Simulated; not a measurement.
**C5H11Cl2In: a spread of methods and bases**

Aim: run C5H11Cl2In under a spread of inputs, and see what each costs and gives.

The runs use an electronic-structure code, Gaussian basis; the settings change from run to run.

**1. The geometry**

The geometry comes from an earlier relaxation with PBE0-D4 in a triple-zeta def2 set; it is a stationary point, not always the lowest conformer. In takes a core potential in def2 sets; no spin-orbit term is included.

19 atoms, charge 0, spin multiplicity 1.

Atoms are counted from 1 here; the program's logs count them from 0.

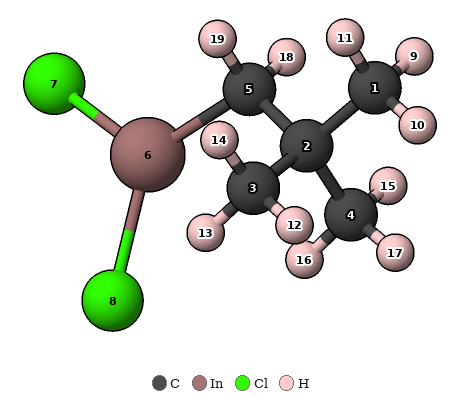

The geometry (carbon dark grey, indium brown, chlorine green, hydrogen pink); atoms are numbered from 1 in the order of the file.

Coordinates:

```csv
atom,x (Å),y (Å),z (Å)
C1,0.2038,1.3621,-1.4422
C2,0.0459,0.1977,-0.4608
C3,1.2233,-0.7587,-0.6233
C4,-1.2589,-0.5351,-0.7576
C5,0.0212,0.7770,0.9522
In6,-0.2064,-0.6456,2.5407
Cl7,-0.3315,-0.0090,4.7789
Cl8,-0.3661,-2.9648,2.3640
H9,-0.6269,2.0672,-1.3531
H10,0.2270,0.9978,-2.4728
H11,1.1322,1.9090,-1.2576
H12,1.2849,-1.1262,-1.6506
H13,1.1233,-1.6331,0.0279
H14,2.1693,-0.2618,-0.3899
H15,-2.1211,0.1238,-0.6199
H16,-1.3851,-1.4086,-0.1095
H17,-1.2760,-0.8943,-1.7896
H18,-0.8033,1.4844,1.0824
H19,0.9444,1.3182,1.1809
```

**2. wPBEh/def2-TZVP**

Set apart from the defaults: charge +1, multiplicity 2, coordinates scaled by 0.96.

in.yaml

```yaml
crystal:
  periodic: [false, false, false]
  atoms:
    - {symbol: C, position_ang: [0.195629, 1.307657, -1.384472]}
    - {symbol: C, position_ang: [0.044028, 0.189766, -0.442412]}
    - {symbol: C, position_ang: [1.174359, -0.728392, -0.598331]}
    - {symbol: C, position_ang: [-1.208555, -0.513723, -0.727337]}
    - {symbol: C, position_ang: [0.020391, 0.745922, 0.914156]}
    - {symbol: In, position_ang: [-0.198127, -0.619759, 2.439051]}
    - {symbol: Cl, position_ang: [-0.318255, -0.008620, 4.587727]}
    - {symbol: Cl, position_ang: [-0.351487, -2.846163, 2.269428]}
    - {symbol: H, position_ang: [-0.601804, 1.984503, -1.299006]}
    - {symbol: H, position_ang: [0.217957, 0.957915, -2.373857]}
    - {symbol: H, position_ang: [1.086875, 1.832637, -1.207311]}
    - {symbol: H, position_ang: [1.233475, -1.081182, -1.584588]}
    - {symbol: H, position_ang: [1.078353, -1.567783, 0.026762]}
    - {symbol: H, position_ang: [2.082550, -0.251365, -0.374287]}
    - {symbol: H, position_ang: [-2.036223, 0.118825, -0.595134]}
    - {symbol: H, position_ang: [-1.329670, -1.352225, -0.105150]}
    - {symbol: H, position_ang: [-1.224950, -0.858547, -1.718042]}
    - {symbol: H, position_ang: [-0.771158, 1.425068, 1.039151]}
    - {symbol: H, position_ang: [0.906602, 1.265465, 1.133670]}
basis:
  gaussian: {orbitals: def2-TZVP}
total_charge: 1
magnetization: {spin_polarized: true, initial_magnetization: 1}
hamiltonian: {xc: {name: wPBEh}}
output: {forces: true}
```

Launch:

```sh
$ dft run in.yaml --threads 4 --pin off --events-out ev --progress --plain --max-ram 46080MiB --backend cuda --devices 0, --max-vram 37GiB
```

What it wrote:

```text
Functional definition: wPBEh
  name "wPBEh"
  cite "Heyd, Scuseria & Ernzerhof, J. Chem. Phys. 118, 8207 (2003) doi:10.1063/1.1564060"
  cite "Krukau, Vydrov, Izmaylov & Scuseria, J. Chem. Phys. 125, 224106 (2006) doi:10.1063/1.2404663"
  cite "Heyd & Scuseria, J. Chem. Phys. 120, 7274 (2004) doi:10.1063/1.1668634"
  cite "Ernzerhof & Perdew, J. Chem. Phys. 109, 3313 (1998) doi:10.1063/1.476928"
  cite "Perdew, Burke & Ernzerhof, Phys. Rev. Lett. 77, 3865 (1996) doi:10.1103/PhysRevLett.77.3865"
  parent pbe
  parameter a = 0.25
  parameter omega = 0.11/bohr
  exchange = wpbe_x - a*pbe_x_sr(omega) + a*exact_x_sr(omega)
  correlation = pbe_c
2401 factors; their error is unknown
151 factors; integrals over basis functions are off by at most 2.8e-7 eV
mean field evaluation 1: about -35533.5052 eV, gradient 8.0e1 eV
mean field evaluation 2: about -35200.8787 eV, gradient 2.1e2 eV
mean field evaluation 4: about -35563.8864 eV, gradient 1.9e1 eV
mean field evaluation 8: about -35565.8328 eV, gradient 2.3e0 eV
mean field evaluation 16: about -35565.9730 eV, gradient 3.7e-2 eV
mean field evaluation 32: about -35565.9316 eV, gradient 2.6e0 eV
mean field -35565.97299673 eV, -1307.0254001474 hartree, gradient 4.5e-5 eV, S^2 0.757798; 4 other end points of the search recorded, 0 dependent functions left out
the calculation of the forces begins
reference -35565.97305275 eV, -1307.0254022063 hartree; 48, 47 occupied and 297, 298 virtual orbitals, 2401 factors
Total energy: -35565.97305275 eV, -1307.0254022063 hartree
Atom 0 at     0.195629     1.307657    -1.384472 Å, force     0.153161     1.698369    -0.020460 eV/Å
Atom 1 at     0.044028     0.189766    -0.442412 Å, force    -0.256783    -2.083115     1.422558 eV/Å
Atom 2 at     1.174359    -0.728392    -0.598331 Å, force     0.540729    -0.046340    -0.205010 eV/Å
Atom 3 at    -1.208555    -0.513723    -0.727337 Å, force    -0.526754     0.042026    -0.257110 eV/Å
Atom 4 at     0.020391     0.745922     0.914156 Å, force     0.272979     1.613818    -2.147514 eV/Å
Atom 5 at    -0.198127    -0.619759     2.439051 Å, force    -0.165372    -1.003624     1.192058 eV/Å
Atom 6 at    -0.318255    -0.008620     4.587727 Å, force    -0.016226     0.604225     0.801110 eV/Å
Atom 7 at    -0.351487    -2.846163     2.269428 Å, force    -0.037298    -0.936687    -0.411379 eV/Å
Atom 8 at    -0.601804     1.984503    -1.299006 Å, force    -1.210286     1.101651     0.042877 eV/Å
Atom 9 at     0.217957     0.957915    -2.373857 Å, force     0.000322    -0.870492    -1.443845 eV/Å
Atom 10 at     1.086875     1.832637    -1.207311 Å, force     1.375124     0.869492     0.183521 eV/Å
Atom 11 at     1.233475    -1.081182    -1.584588 Å, force     0.134064    -0.593082    -1.477279 eV/Å
Atom 12 at     1.078353    -1.567783     0.026762 Å, force    -0.121182    -1.396561     0.916492 eV/Å
Atom 13 at     2.082550    -0.251365    -0.374287 Å, force     1.510765     0.645873     0.306229 eV/Å
Atom 14 at    -2.036223     0.118825    -0.595134 Å, force    -1.395500     0.907126     0.150778 eV/Å
Atom 15 at    -1.329670    -1.352225    -0.105150 Å, force    -0.225998    -1.387147     0.906267 eV/Å
Atom 16 at    -1.224950    -0.858547    -1.718042 Å, force    -0.078822    -0.570442    -1.489733 eV/Å
Atom 17 at    -0.771158     1.425068     1.039151 Å, force    -1.547476     0.851742     0.675746 eV/Å
Atom 18 at     0.906602     1.265465     1.133670 Å, force     1.594554     0.553169     0.854697 eV/Å
Dipole moment:     0.110733     0.635015    -0.853594 e Å
```

Wall time 12 s (1 × H100 (card shared with other runs) with 4 threads of AMD EPYC 7R13, shared host); peak host memory 1.2 GiB.

Largest force 2.700 eV/Å, ⟨S²⟩ 0.758.

**3. CAM-B3LYP/def2-mTZVP**

This run has finite nuclei.

in.yaml

```yaml
crystal:
  periodic: [false, false, false]
  atoms:
    - {symbol: C, position_ang: [0.203780, 1.362143, -1.442158]}
    - {symbol: C, position_ang: [0.045863, 0.197673, -0.460845]}
    - {symbol: C, position_ang: [1.223291, -0.758742, -0.623262]}
    - {symbol: C, position_ang: [-1.258912, -0.535128, -0.757643]}
    - {symbol: C, position_ang: [0.021241, 0.777003, 0.952246]}
    - {symbol: In, position_ang: [-0.206383, -0.645582, 2.540678]}
    - {symbol: Cl, position_ang: [-0.331515, -0.008980, 4.778882]}
    - {symbol: Cl, position_ang: [-0.366133, -2.964753, 2.363987]}
    - {symbol: H, position_ang: [-0.626879, 2.067191, -1.353131]}
    - {symbol: H, position_ang: [0.227038, 0.997829, -2.472768]}
    - {symbol: H, position_ang: [1.132161, 1.908997, -1.257615]}
    - {symbol: H, position_ang: [1.284870, -1.126231, -1.650612]}
    - {symbol: H, position_ang: [1.123284, -1.633107, 0.027877]}
    - {symbol: H, position_ang: [2.169323, -0.261839, -0.389882]}
    - {symbol: H, position_ang: [-2.121066, 0.123776, -0.619931]}
    - {symbol: H, position_ang: [-1.385073, -1.408568, -0.109531]}
    - {symbol: H, position_ang: [-1.275989, -0.894319, -1.789627]}
    - {symbol: H, position_ang: [-0.803289, 1.484446, 1.082449]}
    - {symbol: H, position_ang: [0.944377, 1.318192, 1.180906]}
basis:
  gaussian: {orbitals: def2-mTZVP, nuclear_model: gaussian}
hamiltonian: {xc: {name: CAM-B3LYP}}
output: {forces: true}
```

Launch:

```sh
$ dft run in.yaml --threads 4 --pin off --events-out ev --progress --plain --max-ram 46080MiB --backend cpu
```

What it wrote:

```text
Functional definition: CAM-B3LYP
  name "CAM-B3LYP"
  cite "Yanai, Tew & Handy, Chem. Phys. Lett. 393, 51 (2004) doi:10.1016/j.cplett.2004.06.011"
  cite "Iikura, Tsuneda, Yanai & Hirao, J. Chem. Phys. 115, 3540 (2001) doi:10.1063/1.1383587"
  cite "Becke, Phys. Rev. A 38, 3098 (1988) doi:10.1103/PhysRevA.38.3098"
  cite "Lee, Yang & Parr, Phys. Rev. B 37, 785 (1988) doi:10.1103/PhysRevB.37.785"
  cite "Vosko, Wilk & Nusair, Can. J. Phys. 58, 1200 (1980) doi:10.1139/p80-159"
  parameter alpha = 0.19
  parameter beta = 0.46
  parameter omega = 0.33/bohr
  parameter ac = 0.81
  # Exact exchange under (alpha + beta erf(omega r))/r, Becke's under what is left of 1/r.
  exchange = (1 - alpha - beta)*b88_x + beta*b88_x_sr(omega) + alpha*exact_x + beta*exact_x_lr(omega)
  correlation = (1 - ac)*vwn5_c + ac*lyp_c
2081 factors; integrals over basis functions are off by at most 1.2e-3 eV
606 factors; integrals over basis functions are off by at most 8.0e-6 eV
mean field evaluation 1: about -35573.0770 eV, gradient 7.4e1 eV
mean field evaluation 2: about -35571.3493 eV, gradient 7.7e1 eV
mean field evaluation 4: about -35585.6778 eV, gradient 3.6e0 eV
mean field evaluation 8: about -35585.8977 eV, gradient 3.0e-1 eV
mean field evaluation 16: about -35585.8979 eV, gradient 2.0e-4 eV
mean field -35585.89788797 eV, -1307.7576263951 hartree, gradient 2.0e-5 eV, S^2 0.000000; 0 other end points of the search recorded, 0 dependent functions left out
the calculation of the forces begins
reference -35585.89807549 eV, -1307.7576332863 hartree; 48, 48 occupied and 160, 160 virtual orbitals, 2081 factors
Total energy: -35585.89807549 eV, -1307.7576332863 hartree
Atom 0 at     0.203780     1.362143    -1.442158 Å, force     0.010310     0.066007    -0.074974 eV/Å
Atom 1 at     0.045863     0.197673    -0.460845 Å, force     0.005531     0.058107    -0.016574 eV/Å
Atom 2 at     1.223291    -0.758742    -0.623262 Å, force     0.077496    -0.087366    -0.018791 eV/Å
Atom 3 at    -1.258912    -0.535128    -0.757643 Å, force    -0.090369    -0.072329    -0.029466 eV/Å
Atom 4 at     0.021241     0.777003     0.952246 Å, force     0.001871     0.104547     0.145815 eV/Å
Atom 5 at    -0.206383    -0.645582     2.540678 Å, force     0.014950     0.098630    -0.080674 eV/Å
Atom 6 at    -0.331515    -0.008980     4.778882 Å, force    -0.012273     0.073628     0.236140 eV/Å
Atom 7 at    -0.366133    -2.964753     2.363987 Å, force    -0.018374    -0.247852     0.002831 eV/Å
Atom 8 at    -0.626879     2.067191    -1.353131 Å, force     0.061398    -0.036070    -0.022207 eV/Å
Atom 9 at     0.227038     0.997829    -2.472768 Å, force     0.001142     0.047871     0.060515 eV/Å
Atom 10 at     1.132161     1.908997    -1.257615 Å, force    -0.064279    -0.024757    -0.028406 eV/Å
Atom 11 at     1.284870    -1.126231    -1.650612 Å, force     0.013141     0.013617     0.072946 eV/Å
Atom 12 at     1.123284    -1.633107     0.027877 Å, force     0.045876     0.065439    -0.086804 eV/Å
Atom 13 at     2.169323    -0.261839    -0.389882 Å, force    -0.050209    -0.049117    -0.019588 eV/Å
Atom 14 at    -2.121066     0.123776    -0.619931 Å, force     0.042964    -0.057907    -0.014323 eV/Å
Atom 15 at    -1.385073    -1.408568    -0.109531 Å, force    -0.024069     0.071272    -0.090182 eV/Å
Atom 16 at    -1.275989    -0.894319    -1.789627 Å, force    -0.017269     0.017237     0.071706 eV/Å
Atom 17 at    -0.803289     1.484446     1.082449 Å, force     0.099200    -0.029774    -0.048443 eV/Å
Atom 18 at     0.944377     1.318192     1.180906 Å, force    -0.097037    -0.011186    -0.059520 eV/Å
Dipole moment:     0.099141     0.534036    -0.800687 e Å
```

It took 7.5 s on 4 threads of AMD EPYC 7R13, shared host; peak memory 1 GiB.

Largest force 0.249 eV/Å, dipole 4.65 D.

**4. B2PLYP/x2c-TZVPPall**

in.yaml: that of step 3 with these lines changed.

```diff
@@ -23,4 +23,3 @@
 basis:
-  gaussian: {orbitals: def2-mTZVP, nuclear_model: gaussian}
-hamiltonian: {xc: {name: CAM-B3LYP}}
-output: {forces: true}
+  gaussian: {orbitals: x2c-TZVPPall}
+hamiltonian: {xc: {name: B2PLYP}}
```

Launch:

```sh
$ dft run in.yaml --threads 4 --pin off --events-out ev --progress --plain --max-ram 46080MiB --backend cuda --devices 0, --max-vram 37GiB
```

What it wrote:

```text
Functional definition: B2PLYP
  name "B2PLYP"
  cite "Grimme, J. Chem. Phys. 124, 034108 (2006) doi:10.1063/1.2148954"
  cite "Becke, Phys. Rev. A 38, 3098 (1988) doi:10.1103/PhysRevA.38.3098"
  cite "Lee, Yang & Parr, Phys. Rev. B 37, 785 (1988) doi:10.1103/PhysRevB.37.785"
  parameter a = 0.53
  parameter c = 0.27
  exchange = (1 - a)*b88_x + a*exact_x
  correlation = (1 - c)*lyp_c + c*(mp2_os + mp2_ss)
2870 factors; integrals over basis functions are off by at most 1.0e-3 eV
mean field evaluation 1: about -190473.5928 eV, gradient 6.7e1 eV
mean field evaluation 2: about -190473.6983 eV, gradient 6.7e1 eV
mean field evaluation 4: about -190484.3522 eV, gradient 9.4e0 eV
mean field evaluation 8: about -190484.5407 eV, gradient 6.4e-1 eV
mean field evaluation 16: about -190484.5416 eV, gradient 4.2e-4 eV
mean field -190484.54161534 eV, -7000.1777893042 hartree, gradient 2.1e-6 eV, S^2 0.000000; 0 other end points of the search recorded, 0 dependent functions left out
33 core orbitals not correlated: weight in the atoms' cores, before any rotation towards them, 1.000 or more for the frozen orbitals, at most 0.000 for the correlated occupied ones
reference -190484.54185328 eV, -7000.1777980481 hartree; 29, 29 occupied and 391, 391 virtual orbitals, 2870 factors
second order -51.49116370 eV of doubles, -0.00000000 eV of singles
Total energy: -190498.44446748 eV, -7000.6887096964 hartree
Relativity: scalar
```

Run time: 8 s. Hardware: 1 × H100 (card shared with other runs) with 4 threads of AMD EPYC 7R13, shared host; peak host memory 2.4 GiB.

**5. wB97M-V/def2-SVPD**

This run has atoms shaken by 0.08 Å.

in.yaml

```yaml
crystal:
  periodic: [false, false, false]
  atoms:
    - {symbol: C, position_ang: [0.084167, 1.331817, -1.482807]}
    - {symbol: C, position_ang: [-0.070427, 0.145330, -0.484546]}
    - {symbol: C, position_ang: [1.174005, -0.782746, -0.582945]}
    - {symbol: C, position_ang: [-1.305239, -0.599444, -0.771367]}
    - {symbol: C, position_ang: [-0.051772, 0.717645, 0.834390]}
    - {symbol: In, position_ang: [-0.094111, -0.429257, 2.542208]}
    - {symbol: Cl, position_ang: [-0.321117, 0.022483, 4.791545]}
    - {symbol: Cl, position_ang: [-0.335179, -2.928817, 2.319273]}
    - {symbol: H, position_ang: [-0.573690, 2.152591, -1.486246]}
    - {symbol: H, position_ang: [0.286674, 1.083533, -2.451689]}
    - {symbol: H, position_ang: [1.139929, 1.962753, -1.272088]}
    - {symbol: H, position_ang: [1.332012, -1.207918, -1.530774]}
    - {symbol: H, position_ang: [1.102861, -1.805511, -0.007046]}
    - {symbol: H, position_ang: [2.155518, -0.226469, -0.422084]}
    - {symbol: H, position_ang: [-2.089550, 0.069210, -0.649912]}
    - {symbol: H, position_ang: [-1.557180, -1.475705, -0.058938]}
    - {symbol: H, position_ang: [-1.269495, -0.956087, -1.836572]}
    - {symbol: H, position_ang: [-0.762277, 1.545360, 1.078076]}
    - {symbol: H, position_ang: [0.995529, 1.475789, 1.093302]}
basis:
  gaussian: {orbitals: def2-SVPD}
hamiltonian: {xc: {name: wB97M-V}}
output: {forces: true}
```

Same command.

What it wrote:

```text
Functional definition: wB97M-V
  name "wB97M-V"
  cite "Mardirossian & Head-Gordon, J. Chem. Phys. 144, 214110 (2016) doi:10.1063/1.4952647"
  cite "Becke, J. Chem. Phys. 107, 8554 (1997) doi:10.1063/1.475007"
  cite "Vydrov & Van Voorhis, J. Chem. Phys. 133, 244103 (2010) doi:10.1063/1.3521275"
  # Of w^i u^j: cxij and so on, Table III.
  parameter omega = 0.3/bohr
  parameter cx = 0.15
  parameter cx01 = 1.007
  parameter cx10 = 0.259
  parameter css00 = 0.443
  parameter css04 = -1.437
  parameter css10 = -4.535
  parameter css20 = -3.390
  parameter css43 = 4.278
  parameter cos00 = 1.000
  parameter cos10 = 1.358
  parameter cos20 = 2.924
  parameter cos21 = -8.812
  parameter cos60 = -1.390
  parameter cos61 = 9.142
  parameter b = 6.0
  parameter c = 0.01
  gx(w, u) = 1 - cx + cx01*u + cx10*w
  gss(w, u) = css00 + css04*u^4 + css10*w + css20*w^2 + css43*w^4*u^3
  gos(w, u) = cos00 + cos10*w + (cos20 + cos21*u)*w^2 + (cos60 + cos61*u)*w^6
  exchange = spin_sum(e_x_unif_sr(omega)*gx(b97_w, b97_u_x)) + cx*exact_x_sr(omega) + exact_x_lr(omega)
  correlation = spin_sum(e_c_pw_mod_same_spin*gss(b97_w, b97_u_same))
      + integral(e_c_pw_mod_opposite_spin*gos(b97_w_opposite, b97_u_opposite)) + vv10(b, c)
2795 factors; integrals over basis functions are off by at most 1.0e-3 eV
905 factors; integrals over basis functions are off by at most 2.3e-5 eV
mean field evaluation 1: about -35561.2826 eV, gradient 5.1e1 eV
mean field evaluation 2: about -35563.4884 eV, gradient 4.3e1 eV
mean field evaluation 4: about -35568.1055 eV, gradient 2.1e0 eV
mean field evaluation 8: about -35568.1861 eV, gradient 1.4e-1 eV
mean field evaluation 16: about -35568.1861 eV, gradient 1.0e-4 eV
mean field -35568.18613405 eV, -1307.1067314437 hartree, gradient 3.7e-5 eV, S^2 0.000000; 0 other end points of the search recorded, 0 dependent functions left out
the calculation of the forces begins
reference -35568.18621012 eV, -1307.1067342393 hartree; 48, 48 occupied and 226, 226 virtual orbitals, 2795 factors
Total energy: -35568.18621012 eV, -1307.1067342393 hartree
Atom 0 at     0.084167     1.331817    -1.482807 Å, force     4.346350     1.412919     2.836697 eV/Å
Atom 1 at    -0.070427     0.145330    -0.484546 Å, force     2.605211    -0.016024    -1.941072 eV/Å
Atom 2 at     1.174005    -0.782746    -0.582945 Å, force     0.841240    -0.786124     1.373903 eV/Å
Atom 3 at    -1.305239    -0.599444    -0.771367 Å, force    -0.393477    -3.117316    -0.394016 eV/Å
Atom 4 at    -0.051772     0.717645     0.834390 Å, force     2.546715     5.019593     3.844986 eV/Å
Atom 5 at    -0.094111    -0.429257     2.542208 Å, force    -0.366077    -2.416368     0.134221 eV/Å
Atom 6 at    -0.321117     0.022483     4.791545 Å, force     0.047345     0.210523     0.487608 eV/Å
Atom 7 at    -0.335179    -2.928817     2.319273 Å, force     0.172047     1.217559     0.123881 eV/Å
Atom 8 at    -0.573690     2.152591    -1.486246 Å, force    -1.805339     0.768895     0.411817 eV/Å
Atom 9 at     0.286674     1.083533    -2.451689 Å, force     0.084702    -1.372810    -3.103222 eV/Å
Atom 10 at     1.139929     1.962753    -1.272088 Å, force    -2.374796    -1.756816    -0.028001 eV/Å
Atom 11 at     1.332012    -1.207918    -1.530774 Å, force    -0.185087    -0.293215    -2.142540 eV/Å
Atom 12 at     1.102861    -1.805511    -0.007046 Å, force     0.012920     2.185155    -0.141085 eV/Å
Atom 13 at     2.155518    -0.226469    -0.422084 Å, force    -1.131306    -0.602250     0.437279 eV/Å
Atom 14 at    -2.089550     0.069210    -0.649912 Å, force    -2.110232     1.418601    -0.066818 eV/Å
Atom 15 at    -1.557180    -1.475705    -0.058938 Å, force     0.797938     1.054182    -1.053641 eV/Å
Atom 16 at    -1.269495    -0.956087    -1.836572 Å, force    -0.278571     0.052133     0.865999 eV/Å
Atom 17 at    -0.762277     1.545360     1.078076 Å, force    -0.255834    -0.569822    -0.592263 eV/Å
Atom 18 at     0.995529     1.475789     1.093302 Å, force    -2.553748    -2.408818    -1.053735 eV/Å
Dipole moment:     0.151345     0.845878    -0.769502 e Å
```

Run time: 9 s. Hardware: 1 × H100 (card shared with other runs) with 4 threads of AMD EPYC 7R13, shared host; peak host memory 1.1 GiB.

Largest force 6.817 eV/Å, dipole 5.54 D.

(Part 1 of 2 ends here.)
